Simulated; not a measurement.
**Li5AuO4: densities and their differences**

For Li5AuO4 at its listed geometry, this session asks how the density differs from that of free atoms, which states sit where, how expansion changes the bonding charge, how the density follows a moved atom and how the functional moves the density.

Program: an electronic-structure code. Level of theory: DFT r2SCAN, scalar-relativistic, plane waves, PAW. These are calculated values, not measurements.

## 1. The structure to begin with

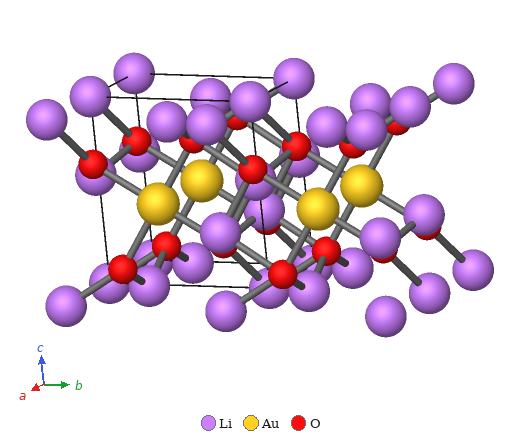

Start, viewed slightly off an axis; lithium purple, gold amber, oxygen red. 2×2×1 cells are drawn. Atoms on the faces are drawn again on the opposite ones.

Coordinates:

```xyz
10
Lattice="3.6079 0.0000 0.0000 1.7241 5.0989 0.0000 1.6031 0.4809 5.3005" Properties=species:S:1:pos:R:3 pbc="T T T"
Li    0.0000    0.0000    0.0000
Li    5.2345    5.1007    2.1013
Li    5.1525    3.8406    5.1277
Li    1.7826    1.7392    0.1728
Li    1.7006    0.4791    3.1991
Au    3.4676    2.7899    2.6502
O     3.5830    1.6777    0.9409
O     3.4960    1.0641    3.7790
O     3.4391    4.5156    1.5214
O     3.3521    3.9020    4.3596
```

The structure comes from the Materials Project (structure only).

## 2. Ground state at the listed geometry

input.yaml

```yaml
crystal:
  lattice:
    - [3.607902, 0.0, 0.0]
    - [1.724109, 5.098867, 0.0]
    - [1.603093, 0.480925, 5.300482]
  atoms:
    - { symbol: Li, position: [0.0, 0.0, 0.0] }
    - { symbol: Li, position: [0.814514, 0.962966, 0.396443] }
    - { symbol: Li, position: [0.681927, 0.661974, 0.967405] }
    - { symbol: Li, position: [0.318073, 0.338026, 0.032595] }
    - { symbol: Li, position: [0.185486, 0.037034, 0.603557] }
    - { symbol: Au, position: [0.5, 0.5, 0.5] }
    - { symbol: O, position: [0.764986, 0.3123, 0.177517] }
    - { symbol: O, position: [0.584587, 0.141456, 0.712963] }
    - { symbol: O, position: [0.415413, 0.858544, 0.287037] }
    - { symbol: O, position: [0.235014, 0.6877, 0.822483] }
basis:
  ecutwfc: 500
  fft_grid_basis: typed
kpoints:
  mp_grid: { grid: [8, 6, 6] }
hamiltonian:
  xc: r2scan
  pseudopotentials: { kind: paw }
scf:
  occupations: { method: gaussian, width: 0.05 }
output:
  forces: true
  stress: true
  eigenvalues: true
  bader: true
  write_density: true
  volumetric_format: npy
  elf: true
```

Launch:

```sh
$ dft run input.yaml --threads 2 --pin off --max-ram 4096MiB --backend cpu --events-out ev --progress --plain --runs-dir out
```

Log, cut to the lines that bear on the results:

```text
Warning: RAYON_NUM_THREADS=2 ignored (pool sized by the plan → 2); use --threads N
[...]
Pseudopotentials: kind: paw
Pseudopotential: Li, paw, valence charge 3, recommended cutoff 500 eV (meta_gga), Li.paw
Pseudopotential: Au, paw, valence charge 19, recommended cutoff 500 eV (meta_gga), Au.paw
Pseudopotential: O, paw, valence charge 6, recommended cutoff 500 eV (meta_gga), O.paw
Functional definition: r2SCAN
[...]
Crystal: 10 atoms, lattice volume = 97.509 Å³
Basis set: ecut = 500 eV, 2489 PW (Γ), exchange–correlation on 108×160×180 points (64 copies of the dense FFT grid, shifted against one another)
Bands: 39, of which v1, the nominal top of the filled ones, is band 29 counted from 1 (28 counted from 0)
Symmetry: 2 space group operations
Space group: P-1 (ITA 2), of the structure as read, at distance tolerance 4.6e-5 Å
k-points: 148 of 288
[...]
SCF iter   1: F=—  HF=-16468.632139 eV  |F-HF|=—  |Δ(HF+E_count)|=         —  Δρ=7.42e-3  dr2=4.62e-2  dr2_τ=2.67e-1  ethr=1.77e-3  ⟨swp⟩=6.0  Hψ=23998  notcnv=0  defer=176
[...]
SCF iter   8: F=-16468.881891 eV  HF=-16468.881891 eV  |F-HF|=1.23e-9  |Δ(HF+E_count)|=   2.64e-8  Δρ=4.20e-6  dr2=1.49e-8  dr2_τ=1.38e-9  ethr=1.72e-10  ⟨swp⟩=10.6  Hψ=26558  notcnv=0
[...]
SCF converged after 8 iterations
Free energy (F): -16468.881891 eV
[...]
E sigma→0 (E₀):  -16468.881891 eV
Fermi energy:    6.621648 eV
[...]
--- Forces (eV/Å), atoms counted from 1 ---
  atom   1  Li     0.00000000     0.00000000     0.00000000
  atom   2  Li     0.01840328     0.09300377    -0.03607223
  atom   3  Li     0.00544255    -0.01873857     0.03477796
  atom   4  Li    -0.00544255     0.01873857    -0.03477796
  atom   5  Li    -0.01840328    -0.09300377     0.03607223
  atom   6  Au     0.00000000     0.00000000     0.00000000
  atom   7  O     -0.07978355     0.16496284     0.19527251
  atom   8  O     -0.03774086     0.33325678    -0.33691325
[...]
--- Stress (GPa, compression-positive) ---
       -2.950982       0.782587       0.352239
        0.782603      -3.512889      -0.420898
        0.352242      -0.420954      -5.041075
  P = ⅓ Tr σ = -3.8350 GPa (-38.350 kbar)
--- Band table (eV; the first three rows and the last of 148) ---
[...]
--- Bader charges: 10 sites ---
  site symbol  charge [e]  shift [e]
     0     Li      0.8927     0.0009
     1     Li      0.8786     0.0008
     2     Li      0.8888     0.0008
     3     Li      0.8888     0.0008
     4     Li      0.8786     0.0008
     5     Au      0.9330     0.0008
     6      O     -1.3443     0.0015
     7      O     -1.3360     0.0009
     8      O     -1.3360     0.0009
     9      O     -1.3442     0.0015
  estimated error of the sums over rays = 3.2e-4 e
```

Run time: 3.4 min. Hardware: 2 threads of AMD EPYC (Zen 3), shared host; peak memory 0.9 GiB.

## 3. The fields of the base run

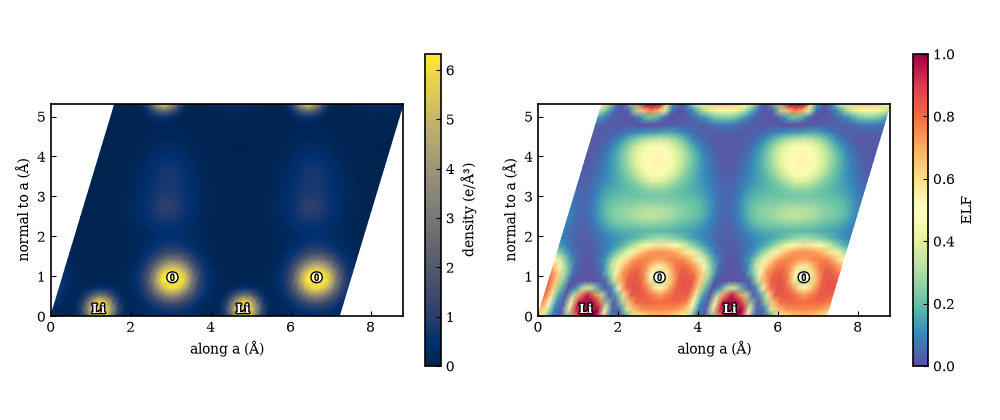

Density (left) and ELF (right) in a lattice plane of the grid's cell (edges 3.61 and 5.56 Å, at 0.312 of the third edge), which holds Li and O. Only atoms in the plane are labelled; the density scale stops at 6.32 e/Å³. Both are smooth fields of the valence electrons: close to the nuclei they are not physical.

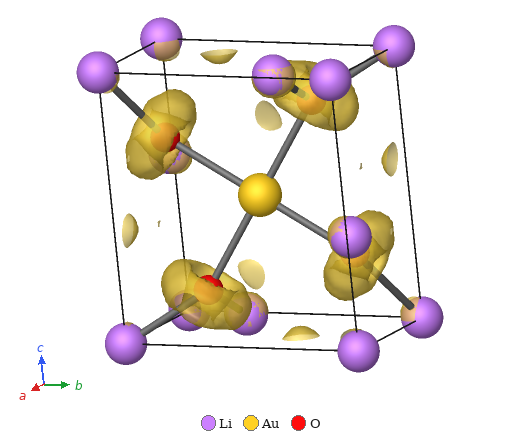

Surface of ELF = 0.81, drawn in one cell.

The highest ELF values outside the cores: 0.87 beside O, off the lines to its neighbours, 0.6 Å from O; 0.87 in the shell around O, 0.6 Å from O; 0.86 on the O–Li line, 0.7 Å from O.

The reference for the deformation density is the superposition of neutral spherical atoms (taken from a run stopped after its first cycle, not shown).

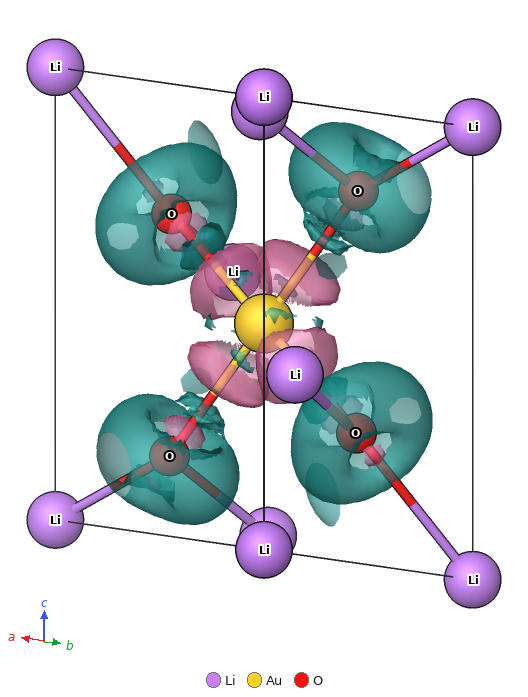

Bonding charge density, ρ(crystal) − Σ ρ(neutral atoms): teal surfaces at +0.1 and pink ones at −0.1 e/Å³, in the conventional cell seen along [110] (the regions close to the nuclei are left out).

Describe the bonding charge.

- Li–O (1.92 Å): Δρ is +0.06 e/Å³ at the midpoint.
- Au–O (2.04 Å): Δρ is −0.08 e/Å³ at the midpoint, so little bond charge builds up halfway.
- Li–O (1.96 Å): Δρ is +0.08 e/Å³ at the midpoint.
- Outside the cores the largest gain is 0.27 e/Å³, at the edge of the O core regions, and the largest loss 0.28 e/Å³, at the edge of the Au core regions.
- The rearranged charge, half the integral of |Δρ|, is about 0.22 e an atom.
- Bader charges: Li +0.89, Au +0.93 and O −1.34 e.

## 4. Energy-resolved densities and projections

The windows are set from the levels of the base run, in eV from its Fermi level.

Edit input.yaml of step 2 so:

```diff
@@ -26,9 +26,28 @@
   occupations: { method: gaussian, width: 0.05 }
+  n_extra_bands: 10
 output:
   forces: true
-  stress: true
+  stress: false
   eigenvalues: true
-  bader: true
-  write_density: true
+  bader: false
+  write_density: false
   volumetric_format: npy
-  elf: true
+  band_densities:
+    - { e_range: [-1.81, -1.2] }
+    - { e_range: [1.2, 1.81] }
+    - { e_range: [-6.97, -5.04] }
+    - { e_range: [-5.04, -3.13] }
+    - { e_range: [3.17, 5.15] }
+    - { e_range: [-6.98, -1.18] }
+    - { e_range: [-19.14, -18.1] }
+  dos:
+    e_range: [-30, 8]
+    de: 0.02
+    method: { smearing: { sigma: 0.03, scheme: gaussian } }
+    projected: { site_lists: { Au: [Au], Li: [Li], O: [O] } }
+checkpoint:
+  read: start.run
+  write: ck
+  compress: false
+  write_wavefunctions: false
+  write_every: 100000
```

Launch:

```sh
$ dft run input.yaml --threads 2 --pin off --max-ram 4096MiB --backend cpu --events-out ev --progress --plain --runs-dir out
```

Log, cut to the lines that bear on the results:

```text
Warning: RAYON_NUM_THREADS=2 ignored (pool sized by the plan → 2); use --threads N
scf.n_extra_bands = 10 over 29 filled bands (N_el = 58.0): the run solves 39 bands
[...]
[... 5 set-up lines as earlier in the session ...]
[...]
Crystal: 10 atoms, lattice volume = 97.509 Å³
Basis set: ecut = 500 eV, 2489 PW (Γ), exchange–correlation on 108×160×180 points (64 copies of the dense FFT grid, shifted against one another)
Bands: 39, of which v1, the nominal top of the filled ones, is band 29 counted from 1 (28 counted from 0)
[... 2 set-up lines as earlier in the session ...]
[...]
  atom   4  Li    -0.00544249     0.01874246    -0.03477101
  atom   5  Li    -0.01840383    -0.09300620     0.03608048
  atom   6  Au     0.00000000     0.00000000     0.00000000
  atom   7  O     -0.07978796     0.16499980     0.19532530
  atom   8  O     -0.03774150     0.33329038    -0.33694490
[...]
--- Band table (eV; the first three rows and the last of 148) ---
[...]
--- Band densities, each state counted as filled ---
  window                                       electrons  max residual (eV)  cut levels
  e_range: [-1.81, -1.2]                        4.291667             2.3e-6           0
  e_range: [1.2, 1.81]                          1.993056             3.6e-4           0
  e_range: [-6.97, -5.04]                       9.888889             2.4e-6           0
  e_range: [-5.04, -3.13]                       7.604167             2.1e-6           0
  e_range: [3.17, 5.15]                         2.000000             4.8e-4           0
  e_range: [-6.98, -1.18]                      32.000000             2.4e-6           0
  e_range: [-19.14, -18.1]                      8.000000             2.3e-6           0
```

Wall time 55 s (2 threads of AMD EPYC (Zen 3), shared host); peak memory 0.91 GiB.

```csv
window (eV from the valence-band maximum),what it holds,electrons a cell,main Löwdin character
−17.9 to −16.9 eV,a separate group of bands (semicore or deep states),8.00,O 2s (90 %)
−5.8 to 0.0 eV,the whole upper valence band,32.00,O 2p (65 %) and Au 5d (30 %)
−5.8 to −3.8 eV,the lower third of the upper valence band,9.89,Au 5d (60 %) and O 2p (35 %)
−3.8 to −1.9 eV,the middle third of the upper valence band,7.60,O 2p (75 %) and Au 5d (15 %)
−0.6 to 0.0 eV,the top of the valence band,4.29,O 2p (75 %) and Au 5d (20 %)
+2.4 to +3.0 eV,the bottom of the conduction band,1.99,O 2p (55 %) and Au 5d (40 %)
+4.4 to +6.4 eV,a separate group of bands,2.00,"Li 2s (35 %), O 2p (25 %) and Au 6s (20 %)"
```

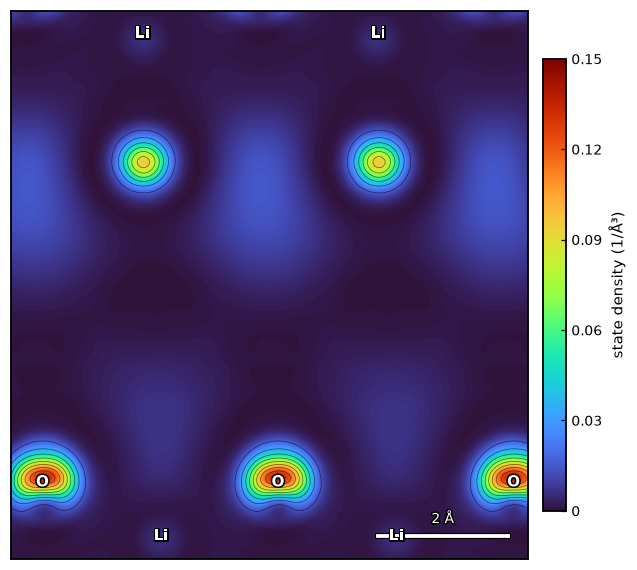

Density of the Kohn–Sham states from +4.4 to +6.4 eV about the valence-band maximum (a separate group of bands), scaled to one electron a cell: a map on the (011̄) plane of the conventional cell.

Describe these states.

- Projected on a minimal set of atomic orbitals (Löwdin), they are Li 2s (35 %), O 2p (25 %) and Au 6s (20 %).
- In space (atomic cells sized by Bader volumes) the density divides as O about 50 %, Au about 45 % and Li little. The two measures cut space differently, so they differ for states that reach between the atoms.
- The group holds 2 electrons' worth of states (spin counted) in the cell of the calculation (10 atoms).

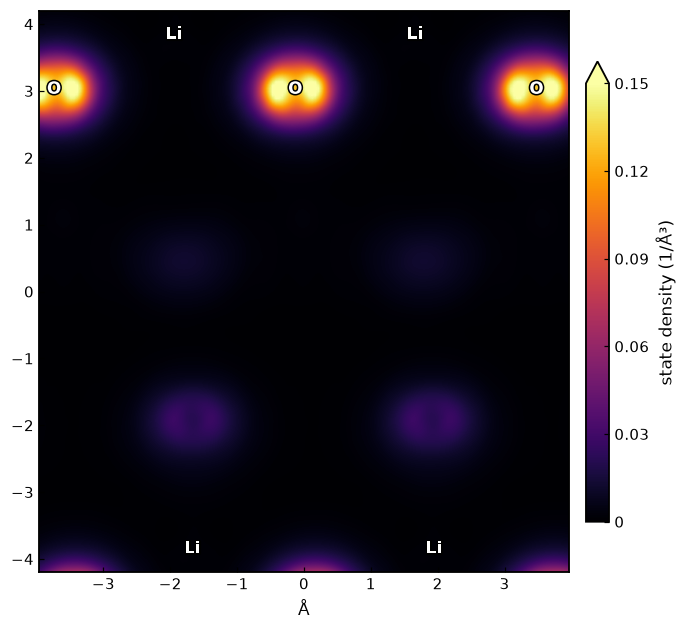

Density of the Kohn–Sham states from −0.6 to 0.0 eV about the valence-band maximum (the top of the valence band), scaled to one electron a cell: a map on the (011̄) plane of the conventional cell.

Describe these states.

- Projected on a minimal set of atomic orbitals (Löwdin), they are O 2p (75 %) and Au 5d (20 %).
- In space (atomic cells sized by Bader volumes) the density divides as O about 75 %, Au about 25 % and Li little.
- It nearly vanishes midway along Au–O contacts.
- The states are tightly held on the atoms.

[end of part 1 of 2]
